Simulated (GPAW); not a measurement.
Consider Cu2O (Cuprite, Pn-3m).

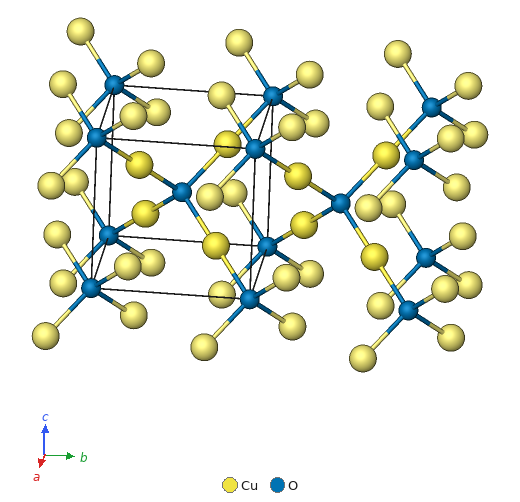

The structure (copper yellow, oxygen blue). 1×2×1 cells are drawn. Some periodic images of atoms are drawn too.

```xyz
6
Lattice="4.2600 0.0000 0.0000 0.0000 4.2600 0.0000 0.0000 0.0000 4.2600" Properties=species:S:1:pos:R:3 pbc="T T T"
Cu    3.1950    1.0650    3.1950
Cu    3.1950    3.1950    1.0650
Cu    1.0650    3.1950    3.1950
Cu    1.0650    1.0650    1.0650
O     2.1300    2.1300    2.1300
O     0.0000    0.0000    0.0000
```

Absorber: atom 1, with 2 O at 1.84 Å (linear, site symmetry -3m). Method: GPAW, PBE + U (Cu 5 eV), full core hole (charged cell), 12-atom cell with 6.0 Å between holes, 6×6×6 k points, dipole transitions, Gaussian full width 1.55 eV up to 4 eV, rising linearly to 3.5 eV at 25 eV.

The database entry behind the starting cell differs from later determinations by our own check (0.1 to 0.3 % short, probably kX units), so it need not match the best structure at ambient conditions.

Question: What does the Cu K edge look like?

Main maxima up to 30 eV above the zero (height): 2.6 eV (1.00) and 13.8 eV (1.69). A K edge sees empty p states on the absorber. The total-energy difference plus the lowest empty eigenvalue puts the zero at 8979.19 eV. The tabulated edge of the element is 8979 eV. The functional and the charged cell's background leave an error of a few eV in such absolute values.

The Cu K spectrum (energy from the lowest empty level; intensity scaled to a mean of 1 over the first 20 eV):

```csv
E (eV),intensity
-2.0,0.00
-0.5,0.00
1.0,0.23
2.5,0.99
4.0,0.61
5.5,0.48
7.0,0.63
8.5,0.85
10.0,0.91
11.5,1.15
13.0,1.62
14.5,1.65
16.0,1.59
17.5,1.33
19.0,1.07
20.5,0.88
22.0,0.76
23.5,0.75
25.0,0.79
26.5,0.84
28.0,0.95
29.5,1.11
31.0,1.12
```

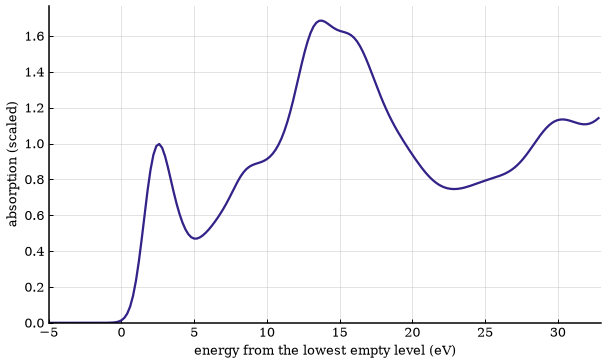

The Cu K edge.

The hole lies in one spin channel, while the script sums the empty states of both and takes the lower zero; where the two channels are split, this blurs and shifts the curve. The script folds with a Gaussian, whereas the core hole's own line is a Lorentzian, so the onset is too steep and the first peak too high. The starting moments shrank to 0.00 μB or less, so this is hardly a magnetic state. The holes are only 6.0 Å apart, so the shape is probably not converged with cell size; no larger cell was run here. Lifetime broadening is put in by hand, and intensities beyond about 20 eV depend on it and on the partial waves; weight that the partial waves miss at high energy is lost. The structure is a published determination, not relaxed.

Wall times of the underlying runs (GPAW, PBE+U, spin-polarised, Cu2O, cutoff 500 eV), all on 4 MPI ranks of Intel Xeon Platinum 8488C (Sapphire Rapids), shared host:

| run | atoms | k-mesh | spectrum's k-mesh | empty bands | core hole | wall time |
| --- | --- | --- | --- | --- | --- | --- |
| SCF | 6 | 6×6×6 | – | – | – | 44 s |
| core-level spectrum | 12 | 4×4×4 | 6×6×6 | 95 | FCH | 5 min |

[Banner, clock and machine lines of the logs are left out without a mark of their own.]

[Logs are printed without paths, hosts, clocks, repeated set-up lines and the standing remarks that a program may print on its own settings, such as how far it seeks lower states.]

[Hosts, paths, dates, database ids (printed as entryN), source tags and the programs' standing remarks are cut or masked in the printed files.]

[Lists of maxima count a maximum above −3 eV only where it reaches 4 % of the highest in the window and stands out from its surroundings by 2 % of it (1.5 % where it reaches 55 %); shoulders and weaker maxima are passed over, and of the rest the first, up to two pre-edge ones and the few strongest are named.]
